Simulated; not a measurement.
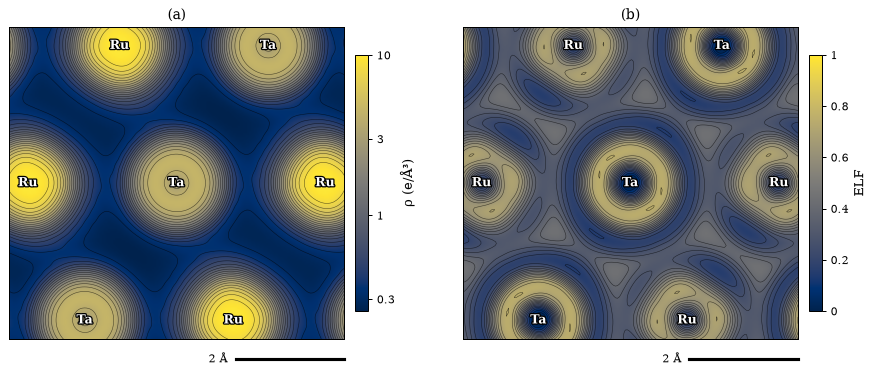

The picture shows: TaRu. (a) valence charge density (pseudo); (b) ELF on the (010) plane of the calculation cell.

Space group P4/mmm; computed without spin polarisation.

Theory: DFT r2SCAN, scalar-relativistic, plane waves, PAW.

```cif
data_structure
_symmetry_space_group_name_H-M 'P 1'
_symmetry_Int_Tables_number 1
_cell_length_a 5.4818
_cell_length_b 5.4818
_cell_length_c 5.4818
_cell_angle_alpha 103.543
_cell_angle_beta 112.514
_cell_angle_gamma 112.514
_cell_volume 125.80
loop_
_atom_site_label
_atom_site_type_symbol
_atom_site_fract_x
_atom_site_fract_y
_atom_site_fract_z
_atom_site_occupancy
Ta1 Ta 0.50000 0.00000 0.00000 1
Ta2 Ta 0.00000 0.00000 0.50000 1
Ta3 Ta 0.00000 0.50000 0.00000 1
Ta4 Ta 0.50000 0.50000 0.50000 1
Ru1 Ru 0.50000 0.50000 0.00000 1
Ru2 Ru 0.00000 0.50000 0.50000 1
Ru3 Ru 0.00000 0.00000 0.00000 1
Ru4 Ru 0.50000 0.00000 0.50000 1
```

### Interpret the plot.

The plane passes through Ta and Ru nuclei.
Ta–Ru (2.74 Å): the density is about 0.36 e/Å³ at the midpoint; the ELF is about 0.30 at the midpoint.
Ta–Ta (3.04 Å): the density is about 0.25 e/Å³ at the midpoint; the ELF is about 0.30 at the midpoint.
Ru–Ru (3.04 Å): the density is about 0.28 e/Å³ at the midpoint; the ELF is about 0.40 at the midpoint.
Between the atoms the lowest density in this plane is 0.25 e/Å³.
The features right at Ta and Ru lie inside the PAW spheres, where the map follows smoothed inner orbitals and isn't to be read closely.

The r2SCAN cell relaxation behind this (8 atoms in its input) took 2.6 min of wall time on one thread of Intel Xeon Platinum 8488C (Sapphire Rapids), with a peak memory of 1 GiB. The command was `dft run input.yaml --threads 1 --pin off --max-ram 2560MiB --backend cpu --events-out ev --progress --plain --runs-dir out`. The host was shared, so the time is rough. The program was a development build.
